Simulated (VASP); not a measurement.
# Core-hole spectrum of MoS2, part 3 of 4

Aim: an X-ray absorption edge of MoS2 by the supercell core-hole method. The cell has space group P6_3/mmc. The start is a cell from a database of measured crystal structures.

VASP 6.6.1, plane waves and PAW; the level of theory is named at each step.

Still holding for the runs below: This run has no spin polarisation, although Mo can carry a moment.

So far: Set-up; Supercell without a hole.

The database entry behind the starting cell differs from later determinations by our own check (about 0.3 % long), so it need not match the best structure at ambient conditions.

**3. L2,3 edge, Wyckoff site Mo c, full hole**

This step: supercell core-hole method, PBE, full hole, no spin polarisation; plane waves and PAW (Mo_sv, Mo_sv, S) (VASP 6.6.1).

One core electron is taken from the first atom, which POSCAR lists as a species of its own, and NELECT stays that of the neutral valence shell, so the cell is charged against a background. NBANDS covers the range above the edge. The first density still holds the charge taken from the core, which is what the BRMIX lines of the log report.

The input, INCAR:

```
SYSTEM = MoS2
PREC = Accurate
ENCUT = 400
EDIFF = 1E-06
NELM = 100
ISMEAR = 0
SIGMA = 0.05
LREAL = Auto
ALGO = Normal
GGA = PE
NBANDS = 784
LASPH = .TRUE.
LWAVE = .FALSE.
LCHARG = .FALSE.
ICORELEVEL = 2
CLNT = 1
CLN = 2
CLL = 1
CLZ = 1
CH_LSPEC = .TRUE.
CH_NEDOS = 1500
CH_SIGMA = 0.5
NELECT = 468
```

The input, POSCAR:

```
MoS2
1.0
    9.5070000000      0.0000000000      0.0000000000
   -4.7535000000      8.2333035138      0.0000000000
    0.0000000000      0.0000000000     12.3240000000
Mo Mo S
1 17 36
Direct
    0.1111111111      0.2222222222      0.2500000000
    0.1111111111      0.5555555556      0.2500000000
    0.1111111111      0.8888888889      0.2500000000
    0.4444444444      0.2222222222      0.2500000000
    0.4444444444      0.5555555556      0.2500000000
    0.4444444444      0.8888888889      0.2500000000
    0.7777777778      0.2222222222      0.2500000000
    0.7777777778      0.5555555556      0.2500000000
    0.7777777778      0.8888888889      0.2500000000
    0.2222222222      0.1111111111      0.7500000000
    0.2222222222      0.4444444444      0.7500000000
    0.2222222222      0.7777777778      0.7500000000
    0.5555555556      0.1111111111      0.7500000000
    0.5555555556      0.4444444444      0.7500000000
    0.5555555556      0.7777777778      0.7500000000
    0.8888888889      0.1111111111      0.7500000000
    0.8888888889      0.4444444444      0.7500000000
    0.8888888889      0.7777777778      0.7500000000
    0.1111111111      0.2222222222      0.6230000000
    0.1111111111      0.5555555556      0.6230000000
    0.1111111111      0.8888888889      0.6230000000
    0.4444444444      0.2222222222      0.6230000000
    0.4444444444      0.5555555556      0.6230000000
    0.4444444444      0.8888888889      0.6230000000
    0.7777777778      0.2222222222      0.6230000000
    0.7777777778      0.5555555556      0.6230000000
    0.7777777778      0.8888888889      0.6230000000
    0.2222222222      0.1111111111      0.1230000000
    0.2222222222      0.4444444444      0.1230000000
    0.2222222222      0.7777777778      0.1230000000
    0.5555555556      0.1111111111      0.1230000000
    0.5555555556      0.4444444444      0.1230000000
    0.5555555556      0.7777777778      0.1230000000
    0.8888888889      0.1111111111      0.1230000000
    0.8888888889      0.4444444444      0.1230000000
    0.8888888889      0.7777777778      0.1230000000
    0.1111111111      0.2222222222      0.8770000000
    0.1111111111      0.5555555556      0.8770000000
    0.1111111111      0.8888888889      0.8770000000
    0.4444444444      0.2222222222      0.8770000000
    0.4444444444      0.5555555556      0.8770000000
    0.4444444444      0.8888888889      0.8770000000
    0.7777777778      0.2222222222      0.8770000000
    0.7777777778      0.5555555556      0.8770000000
    0.7777777778      0.8888888889      0.8770000000
    0.2222222222      0.1111111111      0.3770000000
    0.2222222222      0.4444444444      0.3770000000
    0.2222222222      0.7777777778      0.3770000000
    0.5555555556      0.1111111111      0.3770000000
    0.5555555556      0.4444444444      0.3770000000
    0.5555555556      0.7777777778      0.3770000000
    0.8888888889      0.1111111111      0.3770000000
    0.8888888889      0.4444444444      0.3770000000
    0.8888888889      0.7777777778      0.3770000000
```

The input, KPOINTS:

```
Automatic mesh
0
Gamma
2 2 2
0 0 0
```

Potentials, in the order of the species: Mo_sv, Mo_sv and S (PBE family, release 64).

The run is started by

```console
$ mpirun -np 8 vasp_std
```

What it wrote:

```text
[banner, memory and clock lines left out]
running    8 mpi-ranks, on    1 nodes
 distrk:  each k-point on    8 cores,    1 groups
 distr:  one band on    1 cores,    8 groups

 POSCAR found type information on POSCAR MoMoS
 POSCAR found :  3 types and      54 ions
 [... a notice as in an earlier step ...]

 LDA part: xc-table for (Slater+PW92), standard interpolation
 POSCAR, INCAR and KPOINTS ok, starting setup
 FFT: planning ... GRIDC
 FFT: planning ... GRID_SOFT
 FFT: planning ... GRID
 WAVECAR not read
 entering main loop
       N       E                     dE             d eps       ncg     rms          rms(c)
DAV:   1     0.411827706710E+04    0.41183E+04   -0.17817E+05  6384   0.464E+02
DAV:   2    -0.399886239722E+03   -0.45182E+04   -0.42792E+04  7256   0.188E+02
DAV:   3    -0.598764411674E+03   -0.19888E+03   -0.19527E+03  7328   0.409E+01
DAV:   4    -0.600387387032E+03   -0.16230E+01   -0.16221E+01  7216   0.366E+00
DAV:   5    -0.600402934032E+03   -0.15547E-01   -0.15546E-01  7368   0.347E-01BRMIX: very serious problems
 the old and the new charge density differ
 old charge density:   469.00000 new  468.00000
    0.148E+02
DAV:   6    -0.600133962754E+03    0.26897E+00   -0.57454E+01  6872   0.147E+01    0.555E+01
DAV:   7    -0.572585827625E+03    0.27548E+02   -0.10170E+01  6712   0.829E+00    0.403E+01
DAV:   8    -0.566386056333E+03    0.61998E+01   -0.75229E+00  6688   0.534E+00    0.371E+01
DAV:   9    -0.564186830489E+03    0.21992E+01   -0.16831E+00  6880   0.141E+00    0.304E+01
DAV:  10    -0.563340211447E+03    0.84662E+00   -0.38638E-01  7040   0.111E+00    0.101E+01
DAV:  11    -0.563145970520E+03    0.19424E+00   -0.32672E-01  7016   0.109E+00    0.372E+00
DAV:  12    -0.562941324417E+03    0.20465E+00   -0.66851E-02  6888   0.594E-01    0.216E+00
DAV:  13    -0.562929809436E+03    0.11515E-01   -0.13325E-02  7040   0.156E-01    0.761E-01
DAV:  14    -0.562928976518E+03    0.83292E-03   -0.26864E-03  7376   0.641E-02    0.482E-01
DAV:  15    -0.562928660094E+03    0.31642E-03   -0.48213E-04  7320   0.359E-02    0.132E-01
DAV:  16    -0.562928625942E+03    0.34152E-04   -0.22922E-04  7240   0.250E-02    0.184E-01
DAV:  17    -0.562928573745E+03    0.52198E-04   -0.34426E-05  7144   0.133E-02    0.589E-02
DAV:  18    -0.562928578881E+03   -0.51363E-05   -0.34727E-05  7056   0.981E-03    0.101E-01
DAV:  19    -0.562928563168E+03    0.15713E-04   -0.69786E-06  7168   0.401E-03    0.294E-02
DAV:  20    -0.562928561521E+03    0.16472E-05   -0.28655E-06  7088   0.187E-03    0.546E-03
DAV:  21    -0.562928561737E+03   -0.21669E-06   -0.22395E-07  4384   0.521E-04
   1 F= -.56292856E+03 E0= -.56292856E+03  d E =-.781169E-11
 Starting Core_Hole_Spec
 Ending Core_Hole_Spec
```

Elapsed: 9.2 min, on 8 MPI ranks of Intel Xeon 6975P-C (Granite Rapids), shared host; peak memory 3 GiB; 73 min of CPU time.

Parts of OUTCAR (step 3):

```text
NELECT = 468

 ion  position               nearest neighbor table
   1  0.111  0.222  0.250-  28 2.41  34 2.41  46 2.41  52 2.41  47 2.41  29 2.41   4 3.17   7 3.17
                             3 3.17   9 3.17   5 3.17   2 3.17
   2  0.111  0.556  0.250-  35 2.41  53 2.41  48 2.41  30 2.41  29 2.41  47 2.41   5 3.17   8 3.17
                             6 3.17   3 3.17   7 3.17   1 3.17
   3  0.111  0.889  0.250-  30 2.41  36 2.41  48 2.41  54 2.41  28 2.41  46 2.41   6 3.17   9 3.17
                             2 3.17   4 3.17   8 3.17   1 3.17
   4  0.444  0.222  0.250-  28 2.41  46 2.41  32 2.41  50 2.41  49 2.41  31 2.41   1 3.17   3 3.17
                             6 3.17   7 3.17   5 3.17   8 3.17
   5  0.444  0.556  0.250-  29 2.41  47 2.41  33 2.41  51 2.41  50 2.41  32 2.41   2 3.17   6 3.17
                             1 3.17   9 3.17   8 3.17   4 3.17
   6  0.444  0.889  0.250-  30 2.41  48 2.41  31 2.41  49 2.41  33 2.41  51 2.41   3 3.17   2 3.17
                             5 3.17   4 3.17   7 3.17   9 3.17
   7  0.778  0.222  0.250-  31 2.41  49 2.41  34 2.41  52 2.41  35 2.41  53 2.41   1 3.17   9 3.17
                             6 3.17   2 3.17   4 3.17   8 3.17
   8  0.778  0.556  0.250-  32 2.41  50 2.41  36 2.41  54 2.41  53 2.41  35 2.41   2 3.17   9 3.17
                             3 3.17   5 3.17   7 3.17   4 3.17
   9  0.778  0.889  0.250-  33 2.41  51 2.41  36 2.41  54 2.41  52 2.41  34 2.41   3 3.17   8 3.17
                             7 3.17   1 3.17   5 3.17   6 3.17
  10  0.222  0.111  0.750-  22 2.41  40 2.41  37 2.41  19 2.41  39 2.41  21 2.41  16 3.17  11 3.17
                            12 3.17  18 3.17  14 3.17  13 3.17
  11  0.222  0.444  0.750-  23 2.41  41 2.41  37 2.41  19 2.41  38 2.41  20 2.41  17 3.17  10 3.17
                            16 3.17  14 3.17  12 3.17  15 3.17
  12  0.222  0.778  0.750-  24 2.41  42 2.41  39 2.41  21 2.41  20 2.41  38 2.41  18 3.17  10 3.17
                            13 3.17  17 3.17  15 3.17  11 3.17
  13  0.556  0.111  0.750-  25 2.41  43 2.41  42 2.41  24 2.41  22 2.41  40 2.41  16 3.17  14 3.17
                            17 3.17  15 3.17  12 3.17  10 3.17
  14  0.556  0.444  0.750-  26 2.41  44 2.41  40 2.41  22 2.41  41 2.41  23 2.41  17 3.17  13 3.17
                            10 3.17  18 3.17  11 3.17  15 3.17
  15  0.556  0.778  0.750-  27 2.41  45 2.41  41 2.41  23 2.41  42 2.41  24 2.41  18 3.17  16 3.17
                            13 3.17  12 3.17  11 3.17  14 3.17
  16  0.889  0.111  0.750-  19 2.41  25 2.41  37 2.41  43 2.41  27 2.41  45 2.41  13 3.17  10 3.17
                            17 3.17  15 3.17  11 3.17  18 3.17
  17  0.889  0.444  0.750-  20 2.41  38 2.41  25 2.41  43 2.41  26 2.41  44 2.41  14 3.17  11 3.17
                            13 3.17  16 3.17  12 3.17  18 3.17
  18  0.889  0.778  0.750-  21 2.41  27 2.41  39 2.41  45 2.41  44 2.41  26 2.41  15 3.17  12 3.17
                            10 3.17  16 3.17  14 3.17  17 3.17
  19  0.111  0.222  0.623-  10 2.41  16 2.41  11 2.41
  20  0.111  0.556  0.623-  17 2.41  12 2.41  11 2.41
  21  0.111  0.889  0.623-  12 2.41  18 2.41  10 2.41
[...]
53  0.889  0.444  0.377-   2 2.41   7 2.41   8 2.41
  54  0.889  0.778  0.377-   3 2.41   9 2.41   8 2.41

 Found      4 irreducible k-points:

   k-points           NKPTS =      4   k-points in BZ     NKDIM =      4   number of bands    NBANDS=    784

 the core state eigenenergies are
   1-  1s -20017.7838  2s  -2915.2635  2p  -2631.9335  3s   -506.8361  3p   -410.4324
       3d   -254.3064
   2-  1s -19809.4110  2s  -2789.5976  2p  -2492.5986  3s   -466.7744  3p   -369.4813
       3d   -211.3067
   3-  1s -19809.4110  2s  -2789.5976  2p  -2492.5986  3s   -466.7744  3p   -369.4813
       3d   -211.3067
   4-  1s -19809.4110  2s  -2789.5976  2p  -2492.5986  3s   -466.7744  3p   -369.4813
       3d   -211.3067
   5-  1s -19809.4110  2s  -2789.5976  2p  -2492.5986  3s   -466.7744  3p   -369.4813
       3d   -211.3067
   6-  1s -19809.3060  2s  -2789.4897  2p  -2492.4908  3s   -466.6706  3p   -369.3775
       3d   -211.2024
   7-  1s -19809.4110  2s  -2789.5976  2p  -2492.5986  3s   -466.7744  3p   -369.4813
       3d   -211.3067
   8-  1s -19809.3007  2s  -2789.4869  2p  -2492.4878  3s   -466.6669  3p   -369.3738
       3d   -211.1989
   9-  1s -19809.4110  2s  -2789.5976  2p  -2492.5986  3s   -466.7744  3p   -369.4813
       3d   -211.3067
  10-  1s -19808.8807  2s  -2789.0660  2p  -2492.0670  3s   -466.2460  3p   -368.9529
       3d   -210.7780
  11-  1s -19808.8807  2s  -2789.0660  2p  -2492.0670  3s   -466.2460  3p   -368.9529
       3d   -210.7780
  12-  1s -19808.8815  2s  -2789.0667  2p  -2492.0678  3s   -466.2467  3p   -368.9536
       3d   -210.7787
  13-  1s -19808.8815  2s  -2789.0667  2p  -2492.0678  3s   -466.2467  3p   -368.9536
       3d   -210.7787
  14-  1s -19808.8847  2s  -2789.0700  2p  -2492.0711  3s   -466.2498  3p   -368.9567
       3d   -210.7818
  15-  1s -19808.8815  2s  -2789.0667  2p  -2492.0678  3s   -466.2467  3p   -368.9536
       3d   -210.7787
  16-  1s -19808.8807  2s  -2789.0660  2p  -2492.0670  3s   -466.2460  3p   -368.9529
       3d   -210.7780
  17-  1s -19808.8847  2s  -2789.0700  2p  -2492.0711  3s   -466.2498  3p   -368.9567
       3d   -210.7818
  18-  1s -19808.8847  2s  -2789.0700  2p  -2492.0711  3s   -466.2498  3p   -368.9567
       3d   -210.7818
  19-  1s  -2392.2757  2s   -198.3114  2p   -143.0879
  20-  1s  -2392.2775  2s   -198.3130  2p   -143.0895
  21-  1s  -2392.2775  2s   -198.3130  2p   -143.0895
[...]
53-  1s  -2392.7099  2s   -198.7369  2p   -143.5143
  54-  1s  -2392.7099  2s   -198.7369  2p   -143.5143

 E-fermi :   7.6575

 k-point     1 :       0.0000    0.0000    0.0000
  band No.  band energies     occupation
    ...
    230       6.4331      2.00000
    231       6.4331      2.00000
    232       7.0183      2.00000
    233       7.0183      2.00000
    234       7.4325      2.00000
    235       7.8884      0.00000
    236       8.2610      0.00000
    237       8.2738      0.00000
    238       8.2738      0.00000
    239       8.6323      0.00000
    ...

 k-point     2 :       0.5000    0.0000    0.0000
  band No.  band energies     occupation
    ...
    230       6.5276      2.00000
    231       6.5282      2.00000
    232       6.5297      2.00000
    233       6.7535      2.00000
    234       6.7590      2.00000
    235       8.1130      0.00000
    236       8.1162      0.00000
    237       8.2625      0.00000
    238       8.4750      0.00000
    239       8.5398      0.00000
    ...

  Total       -6.5086805     -6.5086805     -4.7683508      0.0000000      0.0000000     -0.0000000
  in kB      -10.8102124    -10.8102124     -7.9197136      0.0000000      0.0000000     -0.0000000
  external PRESSURE =      -9.8467128 kB  Pullay stress =       0.0000000 kB

 POSITION                                       TOTAL-FORCE (eV/Angst)
 -----------------------------------------------------------------------------------
      0.00000      1.82962      3.08100        -0.000000     -0.000000     -0.000000
     -1.58450      4.57406      3.08100         0.105374     -0.055456     -0.000000
     -3.16900      7.31849      3.08100         0.004661      0.118985     -0.000000
      3.16900      1.82962      3.08100        -0.100713     -0.063529     -0.000000
      1.58450      4.57406      3.08100        -0.105374     -0.055456     -0.000000
     -0.00000      7.31849      3.08100        -0.000000     -0.000000     -0.000000
      6.33800      1.82962      3.08100         0.100713     -0.063529     -0.000000
      4.75350      4.57406      3.08100        -0.000000     -0.000000     -0.000000
      3.16900      7.31849      3.08100        -0.004661      0.118985     -0.000000
      1.58450      0.91481      9.24300        -0.002565      0.001481     -0.000000
      0.00000      3.65925      9.24300        -0.000000     -0.002962     -0.000000
     -1.58450      6.40368      9.24300         0.004878      0.002816     -0.000000
      4.75350      0.91481      9.24300        -0.000000     -0.005632     -0.000000
      3.16900      3.65925      9.24300        -0.001415     -0.000817     -0.000000
      1.58450      6.40368      9.24300        -0.004878      0.002816     -0.000000
      7.92250      0.91481      9.24300         0.002565      0.001481     -0.000000
      6.33800      3.65925      9.24300         0.001415     -0.000817     -0.000000
      4.75350      6.40368      9.24300        -0.000000      0.001634     -0.000000
      0.00000      1.82962      7.67785        -0.000000     -0.000000      0.093559
     -1.58450      4.57406      7.67785         0.003943      0.002664      0.082715
     -3.16900      7.31849      7.67785         0.004279      0.002083      0.082715
      3.16900      1.82962      7.67785         0.000335     -0.004747      0.082715
      1.58450      4.57406      7.67785        -0.003943      0.002664      0.082715
     -0.00000      7.31849      7.67785        -0.000000     -0.000000      0.086026
      6.33800      1.82962      7.67785        -0.000335     -0.004747      0.082715
      4.75350      4.57406      7.67785        -0.000000     -0.000000      0.091096
      3.16900      7.31849      7.67785        -0.004279      0.002083      0.082715
      1.58450      0.91481      1.51585        -0.202373      0.116840      0.332940
      0.00000      3.65925      1.51585        -0.000000     -0.233680      0.332940
     -1.58450      6.40368      1.51585         0.004392      0.002536      0.026472
      4.75350      0.91481      1.51585        -0.000000     -0.005072      0.026472
      3.16900      3.65925      1.51585         0.004192      0.002420      0.005078
      1.58450      6.40368      1.51585        -0.004392      0.002536      0.026472
      7.92250      0.91481      1.51585         0.202373      0.116840      0.332940
      6.33800      3.65925      1.51585        -0.004192      0.002420      0.005078
      4.75350      6.40368      1.51585        -0.000000     -0.004840      0.005078
      0.00000      1.82962     10.80815        -0.000000     -0.000000     -0.093559
     -1.58450      4.57406     10.80815         0.003943      0.002664     -0.082715
[...]
-----------------------------------------------------------------------------------
    total drift:                                0.000000     -0.000000      0.000000

  FREE ENERGIE OF THE ION-ELECTRON SYSTEM (eV)
  ---------------------------------------------------
  free  energy   TOTEN  =      -562.9285617373 eV

  energy  without entropy=     -562.9285617372  energy(sigma->0) =     -562.92856174

[... 7 parts as in an earlier step ...]

[... 2 further parts left out ...]
```

This step gave:

```yaml
free_energy_toten: -562.9286 eV
fermi_energy: 7.657 eV
```

The imaginary dielectric function times 10^5 has structure finer than the step of the table below, so its rows give means over 2.5 eV, whole bins alone (the curve runs from 2506 to 2551 eV). Peaks (eV: height): xx 2510.87: 2.35; zz 2511.11: 2.44.

Smoothed further by a Gaussian, to a width of roughly 2 to 2.4 eV in all; heights scale with one over the cell volume; the energy axis is the program's own, and the fall at its high end is where NBANDS ends. The imaginary dielectric function times 10^5 by photon energy; means over each step:

```
photon energy (eV)       xx      zz
            2507.5   0.0479  0.0382
            2510.0     1.56    1.46
            2512.5    0.911    1.23
            2515.0    0.130  0.0983
            2517.5    0.286   0.205
            2520.0    0.309   0.307
            2522.5    0.239   0.242
            2525.0    0.196   0.203
            2527.5    0.133   0.148
            2530.0    0.169   0.136
            2532.5    0.202   0.195
            2535.0    0.150   0.154
            2537.5    0.161   0.173
            2540.0    0.110   0.112
            2542.5  0.00734  0.0103
            2545.0   5.4e-6  1.1e-5
```

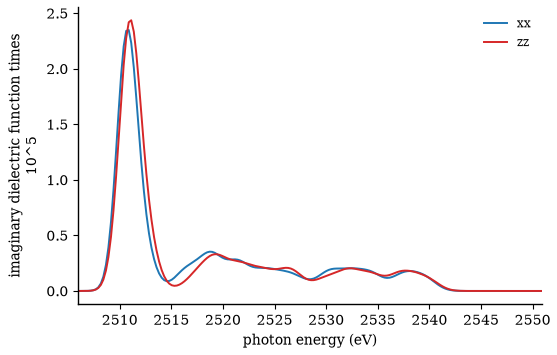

Imaginary dielectric function times 10^5 against photon energy.

The smoothed xx curve reaches a tenth of its top at about 2509 eV.

(Part 3 of 4 ends here.)

[Lines on the potential files, build, host, timing and source positions are cut from VASP's logs without a mark.]

[Logs are printed without paths, hosts, clocks, repeated set-up lines and the standing remarks that a program may print on its own settings, such as how far it seeks lower states.]

[Hosts, paths, dates, database ids (printed as entryN), source tags and the programs' standing remarks are cut or masked in the printed files.]
